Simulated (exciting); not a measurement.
Two BSE runs for the O K edge of ZrPbO3, space group Pm-3m. Run A: exciting, all-electron LAPW+lo, LDA, exchange and screened direct term (singlet BSE), 4×4×4 shifted k points, 32 conduction bands, |G+q| up to 3 bohr⁻¹, full RPA screening with nempty = 58, Lorentzian half width 0.45 eV. Run B differs in one setting: k mesh, kernel cutoff, basis, band set, screening or width.

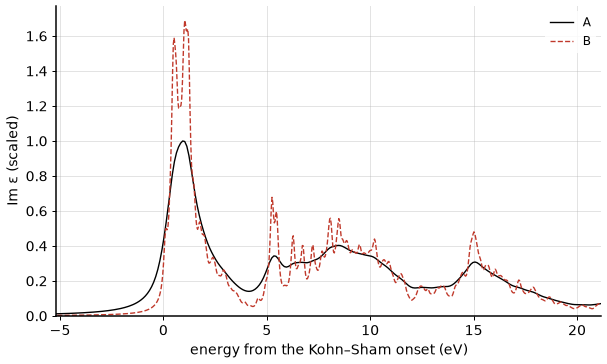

Energy from the Kohn–Sham onset, core level to the lowest empty state found on the meshes used; one zero for both, scaled to A's maximum.

**Question.** Which is the likeliest?

The half width (eV) from 0.45 to 0.11. Against run A the r.m.s. difference is 37 %. The highest maximum lies at 1.0 eV (1.69), against 0.9 eV (1.00). Only the width of each line changes; the area stays. A table step wider than the lines misses their tops. Other settings could leave a like mark; this is the change that was made.

Measured cost of this study's runs, whether or not they are used above (exciting, LDA, LAPW, ZrPbO3, 5 atoms, k-mesh 4×4×4), on shared hosts:

| run | empty bands | hardware | runs | wall time |
| --- | --- | --- | --- | --- |
| SCF | – | 2 MPI ranks of Arm Neoverse V2 | 2 | 76 to 84 s each |
| core-level BSE | 32 | 2 MPI ranks of Arm Neoverse V2 | 1 | 33 min |
| independent-particle core spectrum, from stored matrix elements | 32 | 2 threads of Arm Neoverse V2 | 1 | 3 s |
| core-level BSE without the direct term, from stored matrix elements | 32 | 2 threads of Arm Neoverse V2 | 1 | 48 s |
| core-level BSE, from stored matrix elements | 32 | 2 threads of Arm Neoverse V2 | 1 | 48 s |
| core-level BSE, from stored matrix elements (altered settings) | 1 | 2 MPI ranks of Arm Neoverse V2 | 1 | 3.4 min |

Each time is that of one step. Some steps read the files of earlier runs, which need not all be listed here.

[Hosts, paths, dates, database ids (printed as entryN), source tags and the programs' standing remarks are cut or masked in the printed files.]
